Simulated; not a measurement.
## Single-point calculation of Ga6N5 (charge +2)

- system: Ga6N5 (defect cell, 11 atoms in the cell, total charge +2)
- method: DFT, PBE, plane waves, PAW, spin-polarised

The structure derives from a Materials Project entry.

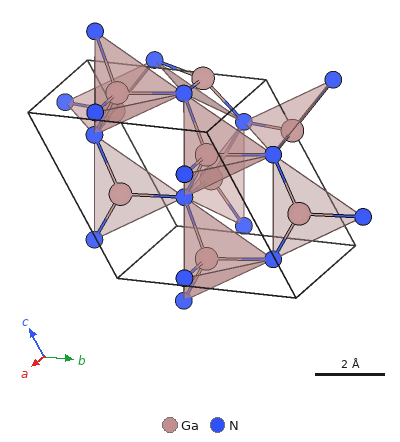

Fig. 1: The input geometry (polyhedral view of the cell of the calculation, seen at an oblique angle; polyhedra are completed across the faces of the cell).

The input
```yaml
crystal:
  lattice:
    - [0.0, 0.0, 5.2431684095]
    - [-4.8275562239, 2.7871908853, 0.0]
    - [1.0e-10, -5.5743817708, 0.0]
  atoms:
    - { symbol: Ga, position: [0.4467961475, 0.0, 0.3333333333], spin: 0.25 }
    - { symbol: Ga, position: [0.5013467795, 0.3333333333, 0.0] }
    - { symbol: Ga, position: [0.5013467795, 0.6666666667, 0.6666666667] }
    - { symbol: Ga, position: [1.0129899493, 0.3638210743, 0.3333333333], spin: 0.25 }
    - { symbol: Ga, position: [1.0129899493, 0.6361789257, -0.030487741], spin: 0.25 }
    - { symbol: Ga, position: [1.0129899493, 1.0, 0.6971544076], spin: 0.25 }
    - { symbol: "N", position: [0.8730070396, 0.3333333333, 0.0] }
    - { symbol: "N", position: [0.8730070396, 0.6666666667, 0.6666666667] }
    - { symbol: "N", position: [0.3798870764, 0.3356737357, 0.3333333333] }
    - { symbol: "N", position: [0.3798870764, 0.6643262643, -0.0023404024] }
    - { symbol: "N", position: [0.3798870764, 1.0, 0.669007069] }
  host:
    lattice:
      - [3.2183708159, 0.0, 0.0]
      - [-1.609185408, 2.7871908854, 0.0]
      - [0.0, 0.0, 5.2431684095]
    atoms:
      - { symbol: Ga, position: [0.6666666667, 0.3333333333, 0.4991348631] }
      - { symbol: Ga, position: [0.3333333333, 0.6666666667, 0.9991348631] }
      - { symbol: "N", position: [0.6666666667, 0.3333333333, 0.8758651369] }
      - { symbol: "N", position: [0.3333333333, 0.6666666667, 0.3758651369] }
total_charge: 2
basis:
  ecutwfc: 420
  xc_grid: 2
  ecutrho_ratio: 4
kpoints:
  mp_grid: { grid: [3, 3, 3], shift: [0.0, 0.0, 0.0] }
hamiltonian:
  xc: pbe
scf:
  occupations: { method: gaussian, width: 0.01 }
output:
  forces: true
  eigenvalues: true
magnetization:
  spin_polarized: true
```

Machine: 4 threads of Intel Xeon @ 2.70GHz, 189 GiB of memory available, shared host.

Launched with:
```bash
dft run input.yaml --threads 4 --pin off --max-ram 10240MiB --backend cpu --events-out ev --progress --plain --runs-dir out
```

The program's output
```
Engine: dft, x86_64-unknown-linux-gnu
Pseudopotentials: kind: paw
Pseudopotential: Ga, paw, valence charge 13, recommended cutoff 420 eV (normal), Ga.paw
Pseudopotential: N, paw, valence charge 5, recommended cutoff 420 eV (normal), N.paw
Functional definition: PBE
  parameter kappa = 0.804
  parameter beta = 0.06672455060314922
  exchange = pbe_x(kappa = kappa, mu = beta*pi^2/3)
  correlation = pbe_c(beta = beta)
Crystal: 11 atoms, lattice volume = 141.097 Å³
Basis set: ecut = 420 eV, 2777 PW (Γ), exchange–correlation on 72×80×80 points (8 copies of the dense FFT grid, shifted against one another)
Bands: 62, of which v1, the nominal top of the filled ones, is band 51 counted from 1 (50 counted from 0)
Symmetry: 6 space group operations
Space group: P31m (ITA 157), of the structure as read, at distance tolerance 5.2e-5 Å
Magnetic group: BNS 157.53 (UNI 1283), of the structure as read, at distance tolerance 5.2e-5 Å
k-points: 7 of 27 (time reversal used)
Non-local potential: Ga, projectors of the file, l = 0: 2, l = 1: 2, l = 2: 3, l = 3: 1
Non-local potential: N, projectors of the file, l = 0: 2, l = 1: 2, l = 2: 1
PAW form: soft (Blöchl's): semilocal exchange-correlation on the pseudo side does not see the compensation charge
PAW one-centre angular grid: Ga, 590 points (default); XC on 64 Gauss nodes
PAW one-centre angular grid: N, 110 points (default); XC on 64 Gauss nodes
Initial density: superposition of atomic densities (chi_scale 0.1, normalization cell, long waves kept (reshape's long-wave potential 0.08 eV rms))
Starting moments: Σ|m| = 1 μB on 4 of 11 sites
Initial wavefunctions: pseudopotential atomic-orbital guess
Functional: x = pbe(κ = 0.804, μ = 0.2195149727645171), c = pbe(β = 0.06672455060314922)
SCF iter   1: F=—  HF=-24649.330418 eV  |F-HF|=—  |Δ(HF+E_count)|=         —  Δρ=9.18e-2 (↑6.74e-2 ↓9.18e-2)  dr2=2.55e1  dr2_m=5.19e-1  M=0.039 μB ∫|m|=0.070 μB  β_m=0.30  ethr=3.10e-3  ⟨swp⟩=5.4  Hψ=2916  notcnv=0  defer=2
preconditioner: auto → Resta (q_TF=auto, 2.580 Å⁻¹)  ε∞=4.0  [insulator: Δε(μ)=0.025 eV  Ē_g=18.134 eV  σ=0.010 eV  W_gap=0.90  n_scr=40 (ndim 8)  ℏωp=31.4 eV  f_vac=0.000  D(μ)=10.30/eV (n_scr^D=108)  ε∞_Penn≈4.0]
spin=Collinear: Resta preconditioning applied to the charge; magnetization (m = ρ↑ − ρ↓) channel mixes plain (no charge-response kernel on spin).
SCF iter   2: F=—  HF=-24643.183966 eV  |F-HF|=—  |Δ(HF+E_count)|=    6.15e0  Δρ=5.54e-2 (↑3.72e-2 ↓5.54e-2)  dr2=8.29e0  dr2_m=2.55e-1  M=0.037 μB ∫|m|=0.062 μB  β_m=0.30  ethr=3.10e-3  ⟨swp⟩=2.2  Hψ=1801  notcnv=0  defer=79
SCF iter   3: F=—  HF=-24640.296069 eV  |F-HF|=—  |Δ(HF+E_count)|=    2.89e0  Δρ=2.23e-2 (↑1.40e-2 ↓2.23e-2)  dr2=9.90e-1  dr2_m=1.26e-1  M=0.333 μB ∫|m|=0.333 μB  β_m=0.30  ethr=3.10e-3  ⟨swp⟩=2.6  Hψ=1733  notcnv=0  defer=79
SCF iter   4: F=—  HF=-24639.915892 eV  |F-HF|=—  |Δ(HF+E_count)|=   3.80e-1  Δρ=8.74e-3 (↑8.74e-3 ↓7.42e-3)  dr2=1.12e-1  dr2_m=6.62e-2  M=0.473 μB ∫|m|=0.473 μB  β_m=0.30  ethr=9.80e-4  ⟨swp⟩=2.6  Hψ=1763  notcnv=0  defer=66
SCF iter   5: F=—  HF=-24639.937774 eV  |F-HF|=—  |Δ(HF+E_count)|=   2.19e-2  Δρ=7.70e-3 (↑7.70e-3 ↓4.39e-3)  dr2=4.04e-2  dr2_m=3.34e-2  M=0.481 μB ∫|m|=0.482 μB  β_m=0.30  ethr=1.11e-4  ⟨swp⟩=2.9  Hψ=1566  notcnv=0  defer=66
SCF iter   6: F=—  HF=-24639.970773 eV  |F-HF|=—  |Δ(HF+E_count)|=   3.30e-2  Δρ=4.99e-3 (↑4.99e-3 ↓2.94e-3)  dr2=1.15e-2  dr2_m=1.70e-2  M=0.481 μB ∫|m|=0.482 μB  β_m=0.30  ethr=4.00e-5  ⟨swp⟩=2.9  Hψ=1575  notcnv=0  defer=66
Mixer restart at iter 6: flushing history
spin-set hold released at iteration 6 (site moments contracting): the magnetisation degrees of freedom join the quasi-Newton model from the next iteration; the mixer history was flushed
SCF iter   7: F=—  HF=-24639.977496 eV  |F-HF|=—  |Δ(HF+E_count)|=   6.72e-3  Δρ=3.62e-3 (↑3.62e-3 ↓2.14e-3)  dr2=6.81e-3  dr2_m=8.70e-3  M=0.481 μB ∫|m|=0.483 μB  β_m=0.65  ethr=1.14e-5  ⟨swp⟩=2.0  Hψ=947  notcnv=0  defer=66
SCF iter   8: F=—  HF=-24639.991578 eV  |F-HF|=—  |Δ(HF+E_count)|=   1.41e-2  Δρ=1.10e-3 (↑1.10e-3 ↓9.12e-4)  dr2=1.08e-3  dr2_m=1.15e-3  M=0.630 μB ∫|m|=0.633 μB  β_m=0.72  ethr=6.75e-6  ⟨swp⟩=3.0  Hψ=1345  notcnv=0  defer=66
SCF iter   9: F=—  HF=-24639.994605 eV  |F-HF|=—  |Δ(HF+E_count)|=   3.03e-3  Δρ=9.02e-4 (↑9.02e-4 ↓8.34e-4)  dr2=4.49e-4  dr2_m=9.01e-4  M=0.672 μB ∫|m|=0.676 μB  β_m=0.86  ethr=1.07e-6  ⟨swp⟩=2.1  Hψ=1270  notcnv=0  defer=66
SCF iter  10: F=—  HF=-24640.009893 eV  |F-HF|=—  |Δ(HF+E_count)|=   1.53e-2  Δρ=1.34e-3 (↑1.34e-3 ↓1.04e-3)  dr2=1.93e-3  dr2_m=1.40e-3  M=0.926 μB ∫|m|=0.931 μB  β_m=0.93  ethr=4.44e-7  ⟨swp⟩=3.2  Hψ=1860  notcnv=0  defer=66  recentre
SCF iter  11: F=—  HF=-24640.012020 eV  |F-HF|=—  |Δ(HF+E_count)|=   2.13e-3  Δρ=8.50e-4 (↑8.50e-4 ↓6.63e-4)  dr2=5.08e-4  dr2_m=6.09e-4  M=0.926 μB ∫|m|=0.932 μB  β_m=0.96  ethr=4.44e-7  ⟨swp⟩=2.4  Hψ=1701  notcnv=0  defer=66
SCF iter  12: F=—  HF=-24640.013817 eV  |F-HF|=—  |Δ(HF+E_count)|=   1.80e-3  Δρ=2.36e-4 (↑2.36e-4 ↓2.29e-4)  dr2=4.45e-5  dr2_m=4.56e-5  M=0.926 μB ∫|m|=0.936 μB  β_m=0.83  ethr=4.44e-7  ⟨swp⟩=3.0  Hψ=1732  notcnv=0  defer=66
SCF iter  13: F=—  HF=-24640.013759 eV  |F-HF|=—  |Δ(HF+E_count)|=   5.82e-5  Δρ=1.34e-4 (↑1.34e-4 ↓1.03e-4)  dr2=1.39e-5  dr2_m=1.44e-5  M=0.926 μB ∫|m|=0.936 μB  β_m=0.82  ethr=4.41e-8  ⟨swp⟩=2.0  Hψ=1518  notcnv=0  defer=66
SCF iter  14: F=—  HF=-24640.013792 eV  |F-HF|=—  |Δ(HF+E_count)|=   3.34e-5  Δρ=4.81e-5 (↑4.71e-5 ↓4.81e-5)  dr2=2.55e-6  dr2_m=2.26e-6  M=0.926 μB ∫|m|=0.935 μB  β_m=0.75  ethr=1.38e-8  ⟨swp⟩=2.7  Hψ=1532  notcnv=0  defer=66
SCF iter  15: F=—  HF=-24640.013796 eV  |F-HF|=—  |Δ(HF+E_count)|=   3.86e-6  Δρ=3.00e-5 (↑3.00e-5 ↓2.54e-5)  dr2=8.32e-7  dr2_m=8.23e-7  M=0.926 μB ∫|m|=0.935 μB  β_m=0.84  ethr=2.52e-9  ⟨swp⟩=2.0  Hψ=1327  notcnv=0  defer=66
SCF iter  16: F=—  HF=-24640.013798 eV  |F-HF|=—  |Δ(HF+E_count)|=   2.39e-6  Δρ=2.54e-6 (↑2.54e-6 ↓2.21e-6)  dr2=6.98e-9  dr2_m=5.21e-9  M=0.926 μB ∫|m|=0.936 μB  β_m=0.85  ethr=9.90e-11  ⟨swp⟩=10.8  Hψ=4266  notcnv=0
SCF iter  17: F=—  HF=-24640.013798 eV  |F-HF|=—  |Δ(HF+E_count)|=   1.81e-8  Δρ=1.47e-6 (↑1.44e-6 ↓1.47e-6)  dr2=2.37e-9  dr2_m=2.05e-9  M=0.926 μB ∫|m|=0.936 μB  β_m=0.73  ethr=6.91e-12  ⟨swp⟩=3.6  Hψ=2536  notcnv=0
SCF iter  18: F=—  HF=-24640.013798 eV  |F-HF|=—  |Δ(HF+E_count)|=   2.91e-9  Δρ=9.04e-7 (↑9.04e-7 ↓8.84e-7)  dr2=1.23e-9  dr2_m=7.78e-10  M=0.926 μB ∫|m|=0.936 μB  β_m=0.73  ethr=2.34e-12  ⟨swp⟩=3.0  Hψ=2182  notcnv=0
SCF iter  19: F=-24640.013798 eV  HF=-24640.013798 eV  |F-HF|=7.64e-11  |Δ(HF+E_count)|=   2.17e-9  Δρ=1.77e-7 (↑1.77e-7 ↓1.55e-7)  dr2=4.62e-11  dr2_m=2.63e-11  M=0.926 μB ∫|m|=0.936 μB  ethr=1.22e-12  ⟨swp⟩=2.9  Hψ=1650  notcnv=0
SCF 1 converged in 19 iterations: F = -24640.013798 eV  dr2 = 4.62e-11
  greatest PAW one-centre occupation: 0.995 electrons in one spin orbital (limit 2), on the Ga atom at site 4 (counted from 0), in its partial waves of l = 2
```

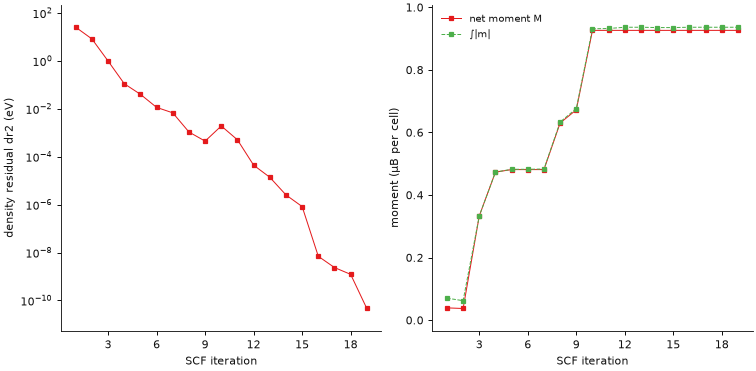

Fig. 2: Convergence of the self-consistent field: density residual dr2 and magnetic moment against the SCF iteration. The residual comes down, with one marked jump up, by a factor of about 4, at step 10. The net moment goes from 0.0 to 0.9 μB per cell.

```
SCF converged after 19 iterations
Magnetization: 0.9259 μB (50.9630 up, 50.0370 down)
Absolute magnetization: 0.9373 μB (∫|ρ↑−ρ↓|, with the PAW one-centre terms)
Spin contamination: 0.0021 ħ² per cell (⟨S²⟩ above its minimum at these occupations)
Per-site moments (μB) at R_I (Å): [(0.007317330317020388, 0.7853074854526333), (0.0020526710205598367, 0.8038294006144353), (0.002052671020559716, 0.8038294006144353), (0.018030421552272698, 0.7939332903494009), (0.01803042155227279, 0.793933290349401), (0.01803042155227269, 0.7939332903494007), (0.06125303754342679, 0.7939332903494007), (0.061253037543426786, 0.7939332903494009), (0.04234102607653419, 0.7853074854526335), (0.04234102607653416, 0.7853074854526336), (0.04234102607653385, 0.7853074854526333)]
Free energy (F): -24640.013798 eV
Harris-Foulkes:  -24640.013798 eV  (|F-HF|=7.64e-11)
Internal energy: -24640.013406 eV  (E = F + TS)
E sigma→0 (E₀):  -24640.013602 eV
Entropy (-TS):   -0.000393 eV (-0.036 meV/atom)
Fermi energy:    9.223599 eV
--- Per-component energies (eV) ---
  E_band       = -162.091140
  E_kinetic    = 1320.181000
  E_local      = -12311.364736  (includes V_loc(G=0)·N_el)
  E_nonlocal   = 2793.040776
  E_hartree    = 5668.238533
  E_xc         = -690.343722
  E_vxc        = -698.976256  (∫ρ·V_xc dr)
  E_paw        = -12591.435710  (= ΣΔE_a)
  E_vpaw       = -2601.448845  (= ΣTr[D̂ρ^β])
  E_aug_tail   = -0.000029  (compensation charges beyond the density's cutoff)
  E_ewald      = -8828.329519
  E_smearing   = -0.000393  (= −TS)
  E_closure    = 0.000000  (closes the sum)
  E_deformation_potential = 33.410403  (in the stress; not in F)
  Σ components = -24640.013798   (vs F -24640.013798, Δ=0.00e0)
--- Forces (eV/Å), atoms counted from 1 ---
  atom   1  Ga     0.00000000     0.00000000    -0.00407116
  atom   2  Ga     0.00000000     0.00000000    -0.00607581
  atom   3  Ga     0.00000000     0.00000000    -0.00607581
  atom   4  Ga    -0.00013093     0.00007559     0.00242221
  atom   5  Ga     0.00013093     0.00007559     0.00242221
  atom   6  Ga     0.00000000    -0.00015119     0.00242221
  atom   7  N     -0.00000000     0.00000000    -0.00498613
  atom   8  N      0.00000000     0.00000000    -0.00498613
  atom   9  N      0.00139948    -0.00080799     0.00630866
  atom  10  N     -0.00139948    -0.00080799     0.00630866
  atom  11  N     -0.00000000     0.00161598     0.00630866
  max |Σ_I F_I| component: 2.41e-6 eV/Å
--- Band table (eV; the first three rows and the last of 14) ---
  k-point 0 ↑: bands = ["-7.2629", "-6.5712", "-6.5611", "-6.2835", "-6.2835", "-5.0259", "-5.0259", "-4.9533", "-4.9533", "-4.8984", "-4.8767", "-4.8767", "-4.8715", "-4.8324", "-4.7972", "-4.7972", "-4.6741", "-4.6741", "-4.6594", "-4.6282", "-4.6282", "-4.5103", "-4.4589", "-4.4589", "-4.3119", "-4.1912", "-4.1912", "-4.0936", "-4.0936", "-4.0652", "-4.0652", "-3.1155", "-2.9515", "-2.6311", "-2.6311", "1.9463", "2.9969", "3.2474", "3.2474", "3.5205", "4.4608", "4.4608", "5.4049", "5.8116", "5.8116", "6.3710", "6.3710", "7.3361", "7.6007", "8.1145", "8.1145", "11.9784", "12.2152", "12.2152", "12.7540", "14.3801", "14.3801", "14.8618", "16.3910", "16.7341", "16.7341", "17.3736"]
  k-point 1 ↑: bands = ["-7.0473", "-6.6772", "-6.4958", "-6.3381", "-6.3031", "-5.0169", "-4.9856", "-4.9473", "-4.9392", "-4.9046", "-4.8798", "-4.8703", "-4.8448", "-4.8336", "-4.8093", "-4.7958", "-4.7249", "-4.6942", "-4.6341", "-4.6285", "-4.5764", "-4.4985", "-4.4294", "-4.4159", "-4.3544", "-4.1877", "-4.1571", "-4.1110", "-4.1049", "-4.0498", "-4.0418", "-3.5536", "-3.0419", "-2.8106", "-2.6337", "2.2919", "2.6169", "3.1739", "3.5570", "3.7506", "4.4939", "5.0947", "5.4815", "5.5195", "5.9566", "6.4413", "6.6309", "6.8185", "7.5701", "7.7121", "9.2168", "10.9745", "12.1637", "12.2544", "13.6656", "14.4985", "14.6980", "15.3191", "15.5792", "15.9102", "16.6096", "16.8099"]
  k-point 2 ↑: bands = ["-6.8268", "-6.8268", "-6.4445", "-6.3535", "-6.3535", "-5.0194", "-4.9554", "-4.9554", "-4.9245", "-4.8868", "-4.8787", "-4.8787", "-4.8386", "-4.8386", "-4.8068", "-4.7923", "-4.7279", "-4.7279", "-4.6304", "-4.6304", "-4.5327", "-4.4521", "-4.4521", "-4.3733", "-4.3733", "-4.1692", "-4.1395", "-4.0928", "-4.0928", "-4.0258", "-3.9238", "-3.9238", "-3.3416", "-2.6865", "-2.6865", "2.6758", "2.9189", "2.9189", "3.5843", "4.1133", "4.1133", "4.9917", "5.0350", "5.0350", "6.1760", "6.9507", "6.9507", "7.3291", "7.3291", "7.8037", "9.0617", "11.8297", "11.8297", "12.0514", "14.0435", "14.1919", "14.1919", "15.0123", "15.0123", "16.0061", "16.0061", "16.1256"]
  k-point 6 ↓: bands = ["-6.6696", "-6.6696", "-6.3648", "-6.3148", "-6.3148", "-4.9868", "-4.9423", "-4.9423", "-4.9040", "-4.8695", "-4.8571", "-4.8571", "-4.8214", "-4.8214", "-4.7959", "-4.7717", "-4.7272", "-4.7272", "-4.6253", "-4.6253", "-4.5270", "-4.4536", "-4.4536", "-4.2986", "-4.2986", "-4.1774", "-4.1317", "-4.0940", "-4.0940", "-4.0272", "-3.7560", "-3.7560", "-3.2954", "-3.1327", "-3.1327", "2.2713", "3.1427", "3.1427", "3.7186", "4.2445", "4.2445", "5.6235", "5.6235", "6.0102", "6.6027", "6.8942", "6.8942", "7.3017", "7.3017", "7.4281", "9.5408", "12.1357", "12.6345", "12.6345", "13.8030", "13.8030", "14.4730", "14.4730", "14.7656", "16.0285", "16.5678", "16.5678"]
```

Key numbers

| quantity | value |
| --- | --- |
| outcome | converged |
| electrons treated | 101 |
| free energy | −24640.0138 eV |
| Fermi energy | 9.224 eV |
| gap on the k-point mesh | none (metallic) |
| net moment of the cell | 0.93 μB |
| integrated absolute moment | 0.94 μB |
| largest force (length of the vector) | 0.007 eV/Å |
| wall time | 7.6 s (CPU time 26 s) |
| peak memory | 0.54 GiB |

Remarks

Settings chosen away from the usual ones: basis.ecutrho_ratio set to 4.
